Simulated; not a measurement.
C2H8FNSi: molecular dynamics

System: C2H8FNSi.
Method: RKS PBE-d3bjatm/6-31G*.

The geometry comes from this level: PBE0-D4/def2-TZVP. Figures and captions count atoms from 1; the log counts them from 0 in places.

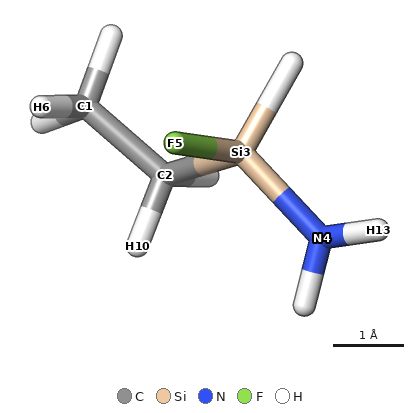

*The structure as given in the input (stick view, seen at a tilt; atoms are numbered from 1 in the order of the input).*

Bond lengths as drawn: C–C 1.53 Å, C–H 1.09 to 1.10 Å, C–Si 1.86 Å, F–Si 1.61 Å, H–N 1.01 Å, H–Si 1.48 Å and N–Si 1.70 Å.

### Input
```yaml
crystal:
  periodic: [false, false, false]
  atoms:
    - {symbol: C, position_ang: [-0.518921, -1.028262, 1.569676]}
    - {symbol: C, position_ang: [0.468522, -0.417817, 0.577347]}
    - {symbol: Si, position_ang: [-0.340983, 0.435531, -0.861945]}
    - {symbol: N, position_ang: [0.833205, 1.192712, -1.832359]}
    - {symbol: F, position_ang: [-1.419510, 1.461490, -0.245448]}
    - {symbol: H, position_ang: [-1.177818, -0.266529, 1.991768]}
    - {symbol: H, position_ang: [-0.003066, -1.519102, 2.398333]}
    - {symbol: H, position_ang: [-1.154071, -1.777958, 1.090270]}
    - {symbol: H, position_ang: [1.139443, -1.184896, 0.175636]}
    - {symbol: H, position_ang: [1.113761, 0.309675, 1.085127]}
    - {symbol: H, position_ang: [-1.127357, -0.468177, -1.736996]}
    - {symbol: H, position_ang: [1.588847, 1.723862, -1.431796]}
    - {symbol: H, position_ang: [0.618347, 1.504871, -2.764814]}
basis:
  gaussian: {orbitals: "6-31G*"}
hamiltonian: {xc: {name: PBE}, dispersion: d3bjatm}
md: {timestep: 1 fs, n_steps: 20, ensemble: nvt_nose_hoover, temperature: 500, initial_velocities: maxwell_boltzmann, seed: 596}
```

Run as:
```bash
dft run in.yaml --threads 4 --pin off --events-out ev --progress --plain --max-ram 10444MiB
```

### What the program printed
```
Functional definition: PBE
  name "PBE"
  cite "Perdew, Burke & Ernzerhof, Phys. Rev. Lett. 77, 3865 (1996) doi:10.1103/PhysRevLett.77.3865"
  parent pbe
  parameter kappa = 0.804
  parameter beta = 0.06672455060314922
  exchange = pbe_x(kappa = kappa, mu = beta*pi^2/3)
  correlation = pbe_c(beta = beta)
1204 factors; their error is unknown
mean field evaluation 1: about -14264.9511 eV, gradient 8.3e1 eV
mean field evaluation 2: about -14239.0849 eV, gradient 1.3e2 eV
mean field evaluation 4: about -14279.1603 eV, gradient 9.9e0 eV
mean field evaluation 8: about -14279.3541 eV, gradient 1.8e-1 eV
mean field evaluation 16: about -14279.2691 eV, gradient 2.1e-4 eV
mean field -14279.26913535 eV, -524.7534618880 hartree, gradient 1.8e-5 eV, S^2 0.000000; 0 other end points of the search recorded, 0 dependent functions left out
the calculation of the forces begins
reference -14279.26916719 eV, -524.7534630579 hartree; 25, 25 occupied and 70, 70 virtual orbitals, 1204 factors
md step     0: t =     0.00 fs  T =   500.0 K  F+E_penalty+E_count = -14279.52741181 eV  E_kin = 0.710930 eV  conserved = -14278.81648181 eV  (28 SCF iters)
these checks for a lower state are left out or cut short: starts, cluster_reference, orbital_swaps, neighbouring_geometries, increment
1204 factors; their error is unknown
mean field -14279.22831234 eV, -524.7519616698 hartree, gradient 2.1e-5 eV, S^2 0.000000; 0 other end points of the search recorded, 0 dependent functions left out
[... from here on the field's lines of each further geometry are left out, up to the last ...]
md step     1: t =     1.00 fs  T =   472.3 K  F+E_penalty+E_count = -14279.48587698 eV  E_kin = 0.671516 eV  conserved = -14278.81436223 eV  (29 SCF iters, 3 dispersion substeps)
md step     2: t =     2.00 fs  T =   391.9 K  F+E_penalty+E_count = -14279.36449832 eV  E_kin = 0.557231 eV  conserved = -14278.80727712 eV  (29 SCF iters, 3 dispersion substeps)
md step     3: t =     3.00 fs  T =   325.0 K  F+E_penalty+E_count = -14279.26669552 eV  E_kin = 0.462167 eV  conserved = -14278.80456744 eV  (29 SCF iters, 3 dispersion substeps)
md step     4: t =     4.00 fs  T =   301.8 K  F+E_penalty+E_count = -14279.23621053 eV  E_kin = 0.429132 eV  conserved = -14278.80717296 eV  (29 SCF iters, 3 dispersion substeps)
md step     5: t =     5.00 fs  T =   297.9 K  F+E_penalty+E_count = -14279.23450187 eV  E_kin = 0.423607 eV  conserved = -14278.81107545 eV  (29 SCF iters, 3 dispersion substeps)
md step     6: t =     6.00 fs  T =   275.0 K  F+E_penalty+E_count = -14279.20215096 eV  E_kin = 0.390987 eV  conserved = -14278.81146127 eV  (29 SCF iters, 3 dispersion substeps)
md step     7: t =     7.00 fs  T =   233.6 K  F+E_penalty+E_count = -14279.13729005 eV  E_kin = 0.332083 eV  conserved = -14278.80563992 eV  (31 SCF iters, 3 dispersion substeps)
md step     8: t =     8.00 fs  T =   225.9 K  F+E_penalty+E_count = -14279.12313420 eV  E_kin = 0.321153 eV  conserved = -14278.80257097 eV  (30 SCF iters, 3 dispersion substeps)
md step     9: t =     9.00 fs  T =   276.8 K  F+E_penalty+E_count = -14279.20105672 eV  E_kin = 0.393544 eV  conserved = -14278.80831385 eV  (29 SCF iters, 3 dispersion substeps)
md step    10: t =    10.00 fs  T =   337.3 K  F+E_penalty+E_count = -14279.29174580 eV  E_kin = 0.479550 eV  conserved = -14278.81329433 eV  (30 SCF iters, 3 dispersion substeps)
md step    11: t =    11.00 fs  T =   356.8 K  F+E_penalty+E_count = -14279.31855901 eV  E_kin = 0.507303 eV  conserved = -14278.81272309 eV  (31 SCF iters, 3 dispersion substeps)
md step    12: t =    12.00 fs  T =   338.1 K  F+E_penalty+E_count = -14279.28739836 eV  E_kin = 0.480713 eV  conserved = -14278.80855064 eV  (30 SCF iters, 3 dispersion substeps)
md step    13: t =    13.00 fs  T =   320.8 K  F+E_penalty+E_count = -14279.25955293 eV  E_kin = 0.456175 eV  conserved = -14278.80565176 eV  (30 SCF iters, 3 dispersion substeps)
md step    14: t =    14.00 fs  T =   330.7 K  F+E_penalty+E_count = -14279.27559068 eV  E_kin = 0.470145 eV  conserved = -14278.80815636 eV  (31 SCF iters, 3 dispersion substeps)
md step    15: t =    15.00 fs  T =   344.7 K  F+E_penalty+E_count = -14279.29933758 eV  E_kin = 0.490133 eV  conserved = -14278.81240200 eV  (30 SCF iters, 3 dispersion substeps)
md step    16: t =    16.00 fs  T =   327.4 K  F+E_penalty+E_count = -14279.27270098 eV  E_kin = 0.465447 eV  conserved = -14278.81096583 eV  (31 SCF iters, 3 dispersion substeps)
md step    17: t =    17.00 fs  T =   293.0 K  F+E_penalty+E_count = -14279.21806027 eV  E_kin = 0.416582 eV  conserved = -14278.80569678 eV  (30 SCF iters, 3 dispersion substeps)
md step    18: t =    18.00 fs  T =   285.2 K  F+E_penalty+E_count = -14279.20728271 eV  E_kin = 0.405523 eV  conserved = -14278.80648447 eV  (29 SCF iters, 3 dispersion substeps)
md step    19: t =    19.00 fs  T =   301.2 K  F+E_penalty+E_count = -14279.23315549 eV  E_kin = 0.428262 eV  conserved = -14278.81016939 eV  (30 SCF iters, 3 dispersion substeps)
the calculation of the forces begins
reference -14278.98794752 eV, -524.7431284257 hartree; 25, 25 occupied and 70, 70 virtual orbitals, 1204 factors
1204 factors; their error is unknown
mean field evaluation 192: about -14278.9877 eV, gradient 3.2e-1 eV
mean field -14278.98791627 eV, -524.7431272773 hartree, gradient 3.6e-5 eV, S^2 0.000000; 1 other end points of the search recorded, 0 dependent functions left out
the calculation of the forces begins
reference -14278.98794752 eV, -524.7431284257 hartree; 25, 25 occupied and 70, 70 virtual orbitals, 1204 factors
md step    20: t =    20.00 fs  T =   308.7 K  F+E_penalty+E_count = -14279.24335157 eV  E_kin = 0.438885 eV  conserved = -14278.81035048 eV  (29 SCF iters, 3 dispersion substeps)
```

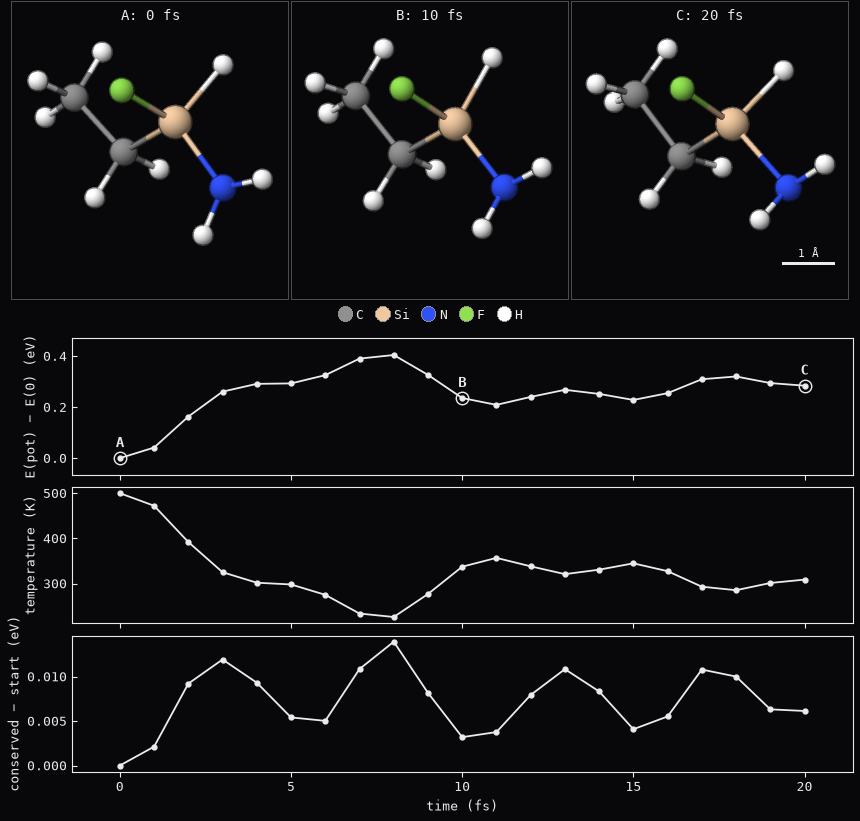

*Frames of the molecular dynamics (ball-and-stick, seen at a tilt) above the curves, on which the letters mark them.*

The trajectory kept here has 21 frames over 20 fs. The temperature starts at 500 K, ranges from 226 to 500 K and averages 322 K over the second half. The potential energy ends 0.284 eV above its first value. The conserved quantity stays within 0.014 eV. After an unweighted best fit of the last frame on the first, the root-mean-square displacement is 0.25 Å, and H12 has moved furthest (0.52 Å).

```
Total energy: -14279.24338281 eV, -524.7525154997 hartree
Atom 0 at    -0.588860    -1.046283     1.555857 Å, force     1.414093    -1.014860    -0.414562 eV/Å
Atom 1 at     0.561762    -0.465637     0.649745 Å, force    -1.932396    -0.450968    -0.638055 eV/Å
Atom 2 at    -0.301389     0.428636    -0.797762 Å, force     0.371265     0.015420    -1.036605 eV/Å
Atom 3 at     0.835904     1.215430    -1.956099 Å, force    -0.690099     0.375053     1.170713 eV/Å
Atom 4 at    -1.453156     1.506558    -0.270761 Å, force     0.476913    -0.585604    -0.061815 eV/Å
Atom 5 at    -1.129018    -0.231932     2.026199 Å, force    -0.202960     0.186612     0.597537 eV/Å
Atom 6 at    -0.203272    -1.845005     2.270370 Å, force    -0.319789     1.082821    -0.293037 eV/Å
Atom 7 at    -1.286825    -1.584189     0.916140 Å, force    -0.510612    -0.221883    -0.282444 eV/Å
Atom 8 at     1.120547    -1.285607     0.146584 Å, force     0.168673     0.325800     0.367220 eV/Å
Atom 9 at     1.167024     0.195372     1.231953 Å, force     1.058854     0.468019     0.480921 eV/Å
Atom 10 at    -0.949405    -0.671199    -1.657742 Å, force     0.025503     0.482002     0.411825 eV/Å
Atom 11 at     1.140436     2.138988    -1.571657 Å, force     0.033065    -0.606442    -0.377128 eV/Å
Atom 12 at     0.354427     1.416870    -2.844050 Å, force     0.107490    -0.055971     0.075429 eV/Å
Dipole moment:     0.124961     0.059013     0.023920 e Å
```

### Trajectory as extended XYZ (Å, eV, eV/Å), 8 of the 21 frames kept, from step=0 to step=20
```
13
Properties=species:S:1:pos:R:3:forces:R:3 step=0 time_fs=0.0 energy=-14279.52741 temperature=500.0
C    -0.5189   -1.0283    1.5697    0.0464   0.0292  -0.0289
C     0.4685   -0.4178    0.5773    0.0218  -0.0382  -0.0275
Si   -0.3410    0.4355   -0.8619   -0.0208  -0.4425  -0.0380
N     0.8332    1.1927   -1.8324    0.2661  -0.2386  -0.1609
F    -1.4195    1.4615   -0.2454   -0.6827   0.6331   0.4116
H    -1.1778   -0.2665    1.9918   -0.2239   0.2584   0.1348
H    -0.0031   -1.5191    2.3983    0.1696  -0.1753   0.2950
H    -1.1541   -1.7780    1.0903   -0.2122  -0.2455  -0.1703
H     1.1394   -1.1849    0.1756    0.2273  -0.2530  -0.1039
H     1.1138    0.3097    1.0851    0.2166   0.2174   0.1724
H    -1.1274   -0.4682   -1.7370   -0.0883  -0.2196  -0.2111
H     1.5888    1.7239   -1.4318    0.4089   0.2972   0.2426
H     0.6183    1.5049   -2.7648   -0.1288   0.1775  -0.5159
13
Properties=species:S:1:pos:R:3:forces:R:3 step=3 time_fs=3.0 energy=-14279.26670 temperature=325.0
C    -0.5227   -1.0338    1.5537   -1.7274   0.6541  -0.0589
C     0.4717   -0.4250    0.5914    1.3367   0.7081   0.2881
Si   -0.3223    0.4350   -0.8625   -1.3289  -0.3978   0.9345
N     0.8216    1.1859   -1.8332    2.0750   2.0872  -1.5828
F    -1.4299    1.4687   -0.2506   -0.0872   0.3179   0.2683
H    -1.1740   -0.2818    2.0720    0.1798  -0.0426  -0.6591
H    -0.0392   -1.4854    2.3859    0.7478  -1.1208   0.8798
H    -1.2237   -1.7558    1.0501    0.5396   0.2908   0.3407
H     1.1733   -1.1929    0.2417   -0.0510  -0.4127  -0.4024
H     1.2174    0.2603    1.1202   -0.9421  -0.2180  -0.3006
H    -1.2338   -0.4592   -1.6530    0.4058  -0.1640  -0.2556
H     1.5702    1.8623   -1.4646   -1.3937  -1.3428  -0.4636
H     0.5505    1.4986   -2.7978    0.2455  -0.3594   1.0117
13
Properties=species:S:1:pos:R:3:forces:R:3 step=6 time_fs=6.0 energy=-14279.20215 temperature=275.0
C    -0.5368   -1.0356    1.5389   -0.2435  -0.0960   2.1945
C     0.4840   -0.4281    0.6071    1.5436  -0.2738  -0.3122
Si   -0.3076    0.4333   -0.8604   -2.0819  -0.3778   1.3378
N     0.8214    1.1900   -1.8428    0.5951   0.2235  -1.3683
F    -1.4408    1.4774   -0.2544    0.4192   0.0478   0.1248
H    -1.1583   -0.2970    2.1009    0.0885   0.1558  -0.6824
H    -0.0249   -1.5334    2.4280   -0.4036  -0.1827  -1.0588
H    -1.2537   -1.7151    1.0342    0.3537  -0.0670   0.1418
H     1.2000   -1.2315    0.2755   -0.6671   0.1346  -0.3448
H     1.2493    0.1987    1.1348   -0.7430   0.2930   0.0036
H    -1.3056   -0.4638   -1.5905    0.8438  -0.0291  -0.2107
H     1.4557    1.9063   -1.5262    0.4151   0.1996   0.5266
H     0.4984    1.4676   -2.7646   -0.1201  -0.0281  -0.3519
13
Properties=species:S:1:pos:R:3:forces:R:3 step=9 time_fs=9.0 energy=-14279.20106 temperature=276.8
C    -0.5527   -1.0377    1.5383    1.1706  -0.2996   1.8585
C     0.5063   -0.4331    0.6204   -0.0764  -1.0421  -0.9223
Si   -0.2991    0.4305   -0.8541   -1.9432  -0.0498   1.5507
N     0.8252    1.1956   -1.8609   -0.0092  -0.7323  -0.8348
F    -1.4498    1.4863   -0.2578    0.7281  -0.1700   0.0233
H    -1.1378   -0.2963    2.0760   -0.3535   0.6377  -0.0289
H    -0.0378   -1.6020    2.3939   -0.5903   0.1745  -1.0164
H    -1.2568   -1.6817    1.0280   -0.2634  -0.5506  -0.3506
H     1.1756   -1.2623    0.2790   -0.4057   0.1645  -0.3533
H     1.2243    0.1647    1.1527    0.3168   0.9930   0.6153
H    -1.3078   -0.4725   -1.5472    0.8250  -0.1178  -0.3200
H     1.3690    1.9665   -1.5468    0.7795   0.8010   0.6381
H     0.4371    1.4334   -2.7568   -0.1781   0.1916  -0.8597
13
Properties=species:S:1:pos:R:3:forces:R:3 step=11 time_fs=11.0 energy=-14279.31856 temperature=356.8
C    -0.5594   -1.0402    1.5456    0.4210   0.1087   0.1889
C     0.5218   -0.4402    0.6260   -0.6260  -0.3015  -0.4431
Si   -0.2968    0.4285   -0.8473   -1.5024   0.3520   1.5851
N     0.8276    1.1968   -1.8761    0.4943   1.1705  -0.9055
F    -1.4541    1.4919   -0.2599    0.8208  -0.3020  -0.0190
H    -1.1378   -0.2689    2.0536   -0.2548   0.3537   0.1242
H    -0.0737   -1.6417    2.3222   -0.0109  -0.2495   0.2285
H    -1.2673   -1.6824    1.0104   -0.0935  -0.1518  -0.2166
H     1.1381   -1.2749    0.2645    0.1600  -0.0948  -0.3663
H     1.2153    0.1843    1.1894    0.1535   0.4726   0.2163
H    -1.2696   -0.4835   -1.5330    0.5586  -0.2972  -0.4533
H     1.3511    2.0454   -1.5287   -0.6167  -1.1161  -0.3718
H     0.3876    1.4190   -2.7916    0.4963   0.0554   0.4326
13
Properties=species:S:1:pos:R:3:forces:R:3 step=14 time_fs=14.0 energy=-14279.27559 temperature=330.7
C    -0.5682   -1.0424    1.5562   -0.7423   0.6425  -1.4140
C     0.5413   -0.4516    0.6325   -0.6799   0.7484   0.4401
Si   -0.2969    0.4265   -0.8332   -0.6295   0.8053   1.1482
N     0.8333    1.2045   -1.9032   -0.2201   0.7693  -0.3240
F    -1.4574    1.4991   -0.2631    0.8326  -0.4733  -0.0712
H    -1.1505   -0.2126    2.0274    0.2644  -0.6244   0.0754
H    -0.1217   -1.7254    2.2444    0.3926  -0.4362   1.2503
H    -1.2853   -1.6869    0.9725    0.2874   0.5668   0.1603
H     1.0972   -1.3005    0.2183    0.5389   0.0427  -0.0901
H     1.2063    0.2353    1.2501   -0.3527  -0.7205  -0.7253
H    -1.1759   -0.5228   -1.5450    0.1512  -0.4342  -0.5036
H     1.2817    2.0842   -1.5298   -0.4878  -1.0206  -0.5536
H     0.3510    1.4021   -2.8102    0.6452   0.1343   0.6076
13
Properties=species:S:1:pos:R:3:forces:R:3 step=17 time_fs=17.0 energy=-14279.21806 temperature=293.0
C    -0.5808   -1.0415    1.5582    0.6749  -0.9136  -0.5199
C     0.5558   -0.4588    0.6414   -1.1259   0.0267  -0.0478
Si   -0.2991    0.4268   -0.8156   -0.0308   0.5154   0.0714
N     0.8374    1.2153   -1.9322   -1.0585  -2.3514   0.8681
F    -1.4569    1.5041   -0.2667    0.7093  -0.5722  -0.0973
H    -1.1452   -0.2020    2.0105    0.1486  -0.5241   0.3813
H    -0.1463   -1.8308    2.2560   -0.4634   1.2143  -0.0653
H    -1.2836   -1.6492    0.9447   -0.0396   0.3478   0.0100
H     1.0978   -1.3185    0.1663    0.2337   0.6735   0.4239
H     1.1746    0.2342    1.2571    0.2479  -0.5140  -0.4360
H    -1.0664   -0.5958   -1.5973    0.0867  -0.0347  -0.1027
H     1.1812    2.0586   -1.5671    0.9561   1.8079   0.6296
H     0.3610    1.3978   -2.7916   -0.3390   0.3243  -1.1153
13
Properties=species:S:1:pos:R:3:forces:R:3 step=20 time_fs=20.0 energy=-14279.24335 temperature=308.7
C    -0.5889   -1.0463    1.5559    1.4141  -1.0149  -0.4146
C     0.5618   -0.4656    0.6497   -1.9324  -0.4510  -0.6381
Si   -0.3014    0.4286   -0.7978    0.3713   0.0154  -1.0366
N     0.8359    1.2154   -1.9561   -0.6901   0.3751   1.1707
F    -1.4532    1.5066   -0.2708    0.4769  -0.5856  -0.0618
H    -1.1290   -0.2319    2.0262   -0.2030   0.1866   0.5975
H    -0.2033   -1.8450    2.2704   -0.3198   1.0828  -0.2930
H    -1.2868   -1.5842    0.9161   -0.5106  -0.2219  -0.2824
H     1.1205   -1.2856    0.1466    0.1687   0.3258   0.3672
H     1.1670    0.1954    1.2320    1.0589   0.4680   0.4809
H    -0.9494   -0.6712   -1.6577    0.0255   0.4820   0.4118
H     1.1404    2.1390   -1.5717    0.0331  -0.6064  -0.3771
H     0.3544    1.4169   -2.8441    0.1075  -0.0560   0.0754
```

### Results in brief

| quantity | value |
| --- | --- |
| outcome | finished |
| mean temperature over the second half | 322 K |
| trajectory | 20 steps, 20 fs |
| ensemble | nvt_nose_hoover |
| temperature in the input | 500 K |
| time step | 1 fs |
| potential energy (last step) | −14279.2434 eV |
| mean-field energy (last step) | −14278.9879 eV |
| dispersion energy (last step) | −0.2554 eV |
| SCF solution under orbital rotations (last step) | stable |
| largest force (length of the vector) (last step) | 2.084 eV/Å |
| dipole moment (last step) | 0.67 D |
| hardware | 4 threads of Arm Neoverse V2, 23 GiB of memory available, shared host |
| wall time | 22 s (CPU time 81 s) |
| peak memory | 0.14 GiB |

### Remarks

So short a trajectory is not equilibrated. The temperature stays far from the 500 K of the thermostat over the second half: the run isn't equilibrated.
